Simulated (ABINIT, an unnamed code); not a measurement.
**Pt (Fm-3m): phonons and their coupling to the electrons**

Wanted: the coupling constant λ of Pt (Fm-3m) at ambient pressure.

Method: DFT PBE, scalar-relativistic, plane waves, PseudoDojo norm-conserving pseudopotentials, in ABINIT 10.8.3.

## 1. Set-up

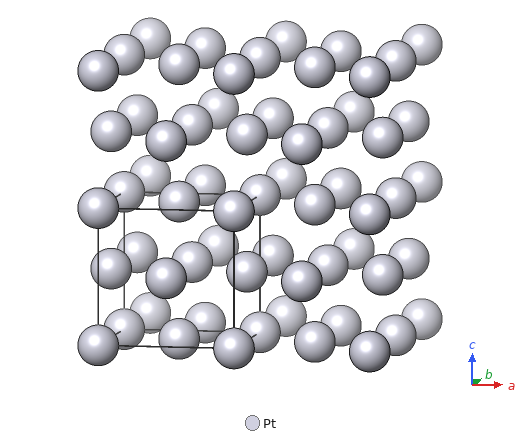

The cell as given, slightly off an axis (platinum light grey). 2×2×2 cells are drawn. This picture shows the conventional cell, with its axes. Some periodic images of atoms are drawn too.

As a file:

```cif
data_structure
_symmetry_space_group_name_H-M 'Fm-3m'
_symmetry_Int_Tables_number 225
_cell_length_a 3.9218
_cell_length_b 3.9218
_cell_length_c 3.9218
_cell_angle_alpha 90.000
_cell_angle_beta 90.000
_cell_angle_gamma 90.000
_cell_volume 60.32
loop_
_atom_site_label
_atom_site_type_symbol
_atom_site_symmetry_multiplicity
_atom_site_Wyckoff_symbol
_atom_site_fract_x
_atom_site_fract_y
_atom_site_fract_z
_atom_site_occupancy
Pt1 Pt 4 a 0.00000 0.00000 0.00000 1
```

## 2. A probe with smearing

A first run with smearing and empty bands tells whether the crystal has a gap, which decides between fixed occupations and smearing later on.

File probe.abi:

```
# ground state
tolvrs 1.0d-08
prtden 1
prtwf 1

# basis, mesh and filling
ecut 38.0
ngkpt 8 8 8
nshiftk 1
shiftk 0.0 0.0 0.0
istwfk *1
occopt 7
tsmear 0.005
nband 15
nstep 100
diemac 9.0
prtebands 0
prtgsr 0

# cell and atoms
acell 5.240458805 5.240458805 5.240458805
rprim 
    0.0 0.7071067812 0.7071067812
    0.7071067812 0.0 0.7071067812
    0.7071067812 0.7071067812 0.0
ntypat 1
znucl 78
natom 1
typat 1
xred 
    0.0 0.0 0.0
pp_dirpath "./pseudo"
pseudos "Pt.upf"
```

Command:

```sh
> OMP_NUM_THREADS=1 mpirun -n 8 abinit probe.abi > probe.log
```

Numbers of over 12 decimals in the logs are rounded to 6 here.

probe.abo, the main output file:

```text
[banners, grids, parts of the stress and lines that vanish by symmetry left out]
- input  file    -> probe.abi
- output file    -> probe.abo
- root for input  files -> probei
[...]
Symmetries : space group Fm -3 m (#225); Bravais cF (face-center cubic)
[...]
mpw =        1158          nfft =       27000          nkpt =          29
[...]
== DATASET  1 ==================================================================
[...]
cutoff_energies: {ecut:  38.0, pawecutdg:  -1.0, }
[...]
ETOT  1  -130.54230124099    -1.305E+02 1.963E-01 7.062E+01
 ETOT  2  -130.57818887782    -3.589E-02 7.627E-02 5.092E+01
 ETOT  3  -130.59162019427    -1.343E-02 3.512E-03 5.703E-03
 ETOT  4  -130.59162213544    -1.941E-06 1.437E-03 3.273E-04
 ETOT  5  -130.59162219996    -6.451E-08 2.283E-04 1.196E-06
 ETOT  6  -130.59162220008    -1.233E-10 1.690E-04 3.180E-09
 At SCF step    6       vres2   =  3.18E-09 < tolvrs=  1.00E-08 =>converged.
[...]
sigma(1 1)= -2.74836484E-04  sigma(3 2)=  0.00000000E+00
  sigma(2 2)= -2.74836484E-04  sigma(3 1)=  0.00000000E+00
  sigma(3 3)= -2.74836484E-04  sigma(2 1)=  0.00000000E+00
[...]
convergence: {deltae: -1.233E-10, res2:  3.180E-09, residm:  1.690E-04, diffor: null, }
etotal    :  -1.30591622E+02
[...]
sigma(1 1)= -2.74836484E-04  sigma(3 2)=  0.00000000E+00
  sigma(2 2)= -2.74836484E-04  sigma(3 1)=  0.00000000E+00
  sigma(3 3)= -2.74836484E-04  sigma(2 1)=  0.00000000E+00
[...]
- sigma(1 1)= -8.08596853E+00  sigma(3 2)=  0.00000000E+00
- sigma(2 2)= -8.08596853E+00  sigma(3 1)=  0.00000000E+00
- sigma(3 3)= -8.08596853E+00  sigma(2 1)=  0.00000000E+00
[...]
fcart     -0.0000000000E+00 -0.0000000000E+00 -0.0000000000E+00
           strten     -2.7483648426E-04 -2.7483648426E-04 -2.7483648426E-04
================================================================================

[key lines of the parts left out:]
pressure_GPa:   8.0860E+00
```

Run time: 3.7 s. Hardware: 8 MPI ranks of Intel Xeon 6975P-C (Granite Rapids), shared host.

Read from the output:

```
volume per atom   : 15.08 Å³
pressure          : 8.086 GPa
gap on the k-mesh : 0 eV
```

No gap opens on this mesh, so smearing is kept; the printed pressure holds the stress of the finite basis too.

## 3. Relaxation

The harmonic expansion needs vanishing forces, and a free crystal bears no stress, so cell and atoms are brought to rest. Stress is more sensitive to the basis than forces are: the last 3 Ha under the cutoff are smoothed with ecutsm, and the cutoff is raised above that of the later runs.

File relax.abi:

```
# relaxation
ionmov 2
optcell 2
dilatmx 1.08
ntime 40
tolmxf 1.0d-05
tolvrs 1.0d-14
prtwf 0
prtden 0
chksymtnons 0

# basis, mesh and filling
ecut 47.0
ecutsm 3.0
ngkpt 12 12 12
nshiftk 1
shiftk 0.0 0.0 0.0
istwfk *1
occopt 7
tsmear 0.01
nband 15
nstep 100
diemac 1000000.0
prtebands 0
prtgsr 0

# cell and atoms
acell 5.240458805 5.240458805 5.240458805
rprim 
    0.0 0.7071067812 0.7071067812
    0.7071067812 0.0 0.7071067812
    0.7071067812 0.7071067812 0.0
ntypat 1
znucl 78
natom 1
typat 1
xred 
    0.0 0.0 0.0
pp_dirpath "./pseudo"
pseudos "Pt.upf"
```

Command:

```sh
> OMP_NUM_THREADS=1 mpirun -n 8 abinit relax.abi > relax.log
```

relax.abo, the main output file:

```text
[banners, grids, parts of the stress and lines that vanish by symmetry left out]
- input  file    -> relax.abi
- output file    -> relax.abo
- root for input  files -> relaxi
[...]
Symmetries : space group Fm -3 m (#225); Bravais cF (face-center cubic)
[...]
mpw =        1996          nfft =       46656          nkpt =          72
[...]
== DATASET  1 ==================================================================
[...]
cutoff_energies: {ecut:  47.0, pawecutdg:  -1.0, }
[...]
ETOT  1  -130.54121187592    -1.305E+02 1.517E-01 1.100E+02
 ETOT  2  -130.58348593189    -4.227E-02 7.328E-03 6.430E+01
 ETOT  3  -130.59323314696    -9.747E-03 3.054E-02 1.008E-02
 ETOT  4  -130.59323879009    -5.643E-06 4.919E-03 9.847E-04
 ETOT  5  -130.59323889876    -1.087E-07 2.780E-03 2.638E-06
[...]
At SCF step    9       vres2   =  2.76E-15 < tolvrs=  1.00E-14 =>converged.
[...]
sigma(1 1)= -3.37103134E-04  sigma(3 2)=  0.00000000E+00
  sigma(2 2)= -3.37103134E-04  sigma(3 1)=  0.00000000E+00
  sigma(3 3)= -3.37103134E-04  sigma(2 1)=  0.00000000E+00
[...]
convergence: {deltae: -2.274E-13, res2:  2.762E-15, residm:  4.089E-04, diffor: null, }
etotal    :  -1.30593239E+02
[...]
ETOT  1  -130.57980931924    -1.306E+02 2.244E-04 9.770E+01
[...]
At SCF step    9       vres2   =  1.71E-16 < tolvrs=  1.00E-14 =>converged.
[...]
sigma(1 1)= -5.25853970E-05  sigma(3 2)=  0.00000000E+00
  sigma(2 2)= -5.25853970E-05  sigma(3 1)=  0.00000000E+00
  sigma(3 3)= -5.25853970E-05  sigma(2 1)=  0.00000000E+00
[...]
convergence: {deltae: -2.615E-12, res2:  1.714E-16, residm:  1.054E-05, diffor: null, }
etotal    :  -1.30593833E+02
[...]
ETOT  1  -130.59332111880    -1.306E+02 2.619E-05 3.618E+00
[...]
At SCF step    8       vres2   =  1.01E-15 < tolvrs=  1.00E-14 =>converged.
[...]
sigma(1 1)= -3.41609686E-06  sigma(3 2)=  0.00000000E+00
  sigma(2 2)= -3.41609686E-06  sigma(3 1)=  0.00000000E+00
  sigma(3 3)= -3.41609686E-06  sigma(2 1)=  0.00000000E+00
[...]
convergence: {deltae: -4.547E-12, res2:  1.006E-15, residm:  5.543E-06, diffor: null, }
etotal    :  -1.30593849E+02
[...]
ETOT  1  -130.59384689651    -1.306E+02 4.733E-06 1.760E-02
[...]
ETOT  6  -130.59384946636    -3.979E-12 2.452E-06 3.806E-12
 ETOT  7  -130.59384946635     4.547E-12 9.876E-07 7.162E-15
 At SCF step    7       vres2   =  7.16E-15 < tolvrs=  1.00E-14 =>converged.
[...]
sigma(1 1)= -3.97913340E-08  sigma(3 2)=  0.00000000E+00
  sigma(2 2)= -3.97913340E-08  sigma(3 1)=  0.00000000E+00
  sigma(3 3)= -3.97913340E-08  sigma(2 1)=  0.00000000E+00
[...]
convergence: {deltae:  4.547E-12, res2:  7.162E-15, residm:  9.876E-07, diffor: null, }
etotal    :  -1.30593849E+02
[...]
At Broyd/MD step   4, gradients are converged :
[...]
sigma(1 1)= -3.97913340E-08  sigma(3 2)=  0.00000000E+00
  sigma(2 2)= -3.97913340E-08  sigma(3 1)=  0.00000000E+00
  sigma(3 3)= -3.97913340E-08  sigma(2 1)=  0.00000000E+00
[...]
- sigma(1 1)= -1.17070146E-03  sigma(3 2)=  0.00000000E+00
- sigma(2 2)= -1.17070146E-03  sigma(3 1)=  0.00000000E+00
- sigma(3 3)= -1.17070146E-03  sigma(2 1)=  0.00000000E+00
[...]
fcart     -0.0000000000E+00 -0.0000000000E+00 -0.0000000000E+00
           strten     -3.9791334006E-08 -3.9791334006E-08 -3.9791333999E-08
================================================================================

[key lines of the parts left out:]
pressure_GPa:   1.1707E-03
Total energy (etotal) [Ha]= -1.30593849466355E+02
```

Wall time 34 s (8 MPI ranks).

Relaxation path:

```
step  energy less that of the first step (eV)  largest force (eV/Å)  volume (Å³)
   1                                   0.0000                0.0000        15.08
   2                                  -0.0162                0.0000        15.54
   3                                  -0.0166                0.0000        15.63
   4                                  -0.0166                0.0000        15.64
```

```
conventional cell, symmetrised  before  after  change
                         a (Å)   3.922  3.970  +1.2 %
                         b (Å)   3.922  3.970  +1.2 %
                         c (Å)   3.922  3.970  +1.2 %
              volume (Å³/atom)   15.08  15.64  +3.7 %
```

Final coordinates:

```
Pt
1.0
     0.00000    1.98480    1.98480
     1.98480    0.00000    1.98480
     1.98480    1.98480    0.00000
Pt
1
Direct
  0.00000 0.00000 0.00000
```

Numbers from this step:

```
volume per atom : 15.64 Å³
pressure        : 0.001171 GPa
```

The volume changes by +3.7 % in this run and stands +3.7 % from the first cell.

## 4. Ground state

First-order wavefunctions inherit every error of the ground state, hence the very tight tolvrs. Smearing stays on, as the first look found no gap above 0.3 eV.

File gs.abi:

```
# ground state
tolvrs 1.0d-16
prtden 1
prtwf 1

# basis, mesh and filling
ecut 38.0
ngkpt 12 12 12
nshiftk 1
shiftk 0.0 0.0 0.0
istwfk *1
occopt 7
tsmear 0.01
nband 15
nstep 100
diemac 1000000.0
prtebands 0
prtgsr 0

# cell and atoms
acell 5.304318594 5.304318594 5.304318594
rprim 
    0.0 0.7071067812 0.7071067812
    0.7071067812 0.0 0.7071067812
    0.7071067812 0.7071067812 0.0
ntypat 1
znucl 78
natom 1
typat 1
xred 
    0.0 0.0 0.0
pp_dirpath "./pseudo"
pseudos "Pt.upf"
```

Command:

```sh
> OMP_NUM_THREADS=1 mpirun -n 8 abinit gs.abi > gs.log
```

gs.abo, the main output file:

```text
[banners, grids, parts of the stress and lines that vanish by symmetry left out]
- input  file    -> gs.abi
- output file    -> gs.abo
- root for input  files -> gsi
[...]
Symmetries : space group Fm -3 m (#225); Bravais cF (face-center cubic)
[...]
mpw =        1243          nfft =       27000          nkpt =          72
[...]
== DATASET  1 ==================================================================
[...]
cutoff_energies: {ecut:  38.0, pawecutdg:  -1.0, }
[...]
ETOT  1  -130.54541445777    -1.305E+02 2.289E-01 6.747E+01
 ETOT  2  -130.58201829363    -3.660E-02 1.751E-02 4.327E+01
 ETOT  3  -130.59368253175    -1.166E-02 6.831E-03 6.340E-03
 ETOT  4  -130.59368513063    -2.599E-06 2.499E-03 5.418E-04
 ETOT  5  -130.59368523328    -1.027E-07 1.380E-03 2.680E-06
[...]
ETOT  9  -130.59368523351     2.785E-12 1.032E-04 3.653E-16
 ETOT 10  -130.59368523351    -2.956E-12 7.554E-05 5.475E-19
 At SCF step   10       vres2   =  5.48E-19 < tolvrs=  1.00E-16 =>converged.
[...]
sigma(1 1)=  2.65425798E-05  sigma(3 2)=  0.00000000E+00
  sigma(2 2)=  2.65425798E-05  sigma(3 1)=  0.00000000E+00
  sigma(3 3)=  2.65425798E-05  sigma(2 1)=  0.00000000E+00
[...]
convergence: {deltae: -2.956E-12, res2:  5.475E-19, residm:  7.554E-05, diffor: null, }
etotal    :  -1.30593685E+02
[...]
sigma(1 1)=  2.65425798E-05  sigma(3 2)=  0.00000000E+00
  sigma(2 2)=  2.65425798E-05  sigma(3 1)=  0.00000000E+00
  sigma(3 3)=  2.65425798E-05  sigma(2 1)=  0.00000000E+00
[...]
- sigma(1 1)=  7.80909658E-01  sigma(3 2)=  0.00000000E+00
- sigma(2 2)=  7.80909658E-01  sigma(3 1)=  0.00000000E+00
- sigma(3 3)=  7.80909658E-01  sigma(2 1)=  0.00000000E+00
[...]
fcart     -0.0000000000E+00 -0.0000000000E+00 -0.0000000000E+00
           strten      2.6542579794E-05  2.6542579794E-05  2.6542579794E-05
================================================================================

[key lines of the parts left out:]
pressure_GPa:  -7.8091E-01
```

It took 7.9 s on 8 MPI ranks.

Numbers from this step:

| Property | Result |
| --- | --- |
| pressure | -0.7809 GPa |

The cell stands at -0.78 GPa: the relaxation ran with a smoothed and higher cutoff, and the difference is a stress of the finite basis.

(Continued in part 2 of 6.)

[Host names and launcher messages were left out of these logs when they were recorded.]

[Logs are printed without paths, hosts, clocks, repeated set-up lines and the standing remarks that a program may print on its own settings, such as how far it seeks lower states.]

[Hosts, paths, dates, database ids (printed as entryN), source tags and the programs' standing remarks are cut or masked in the printed files.]
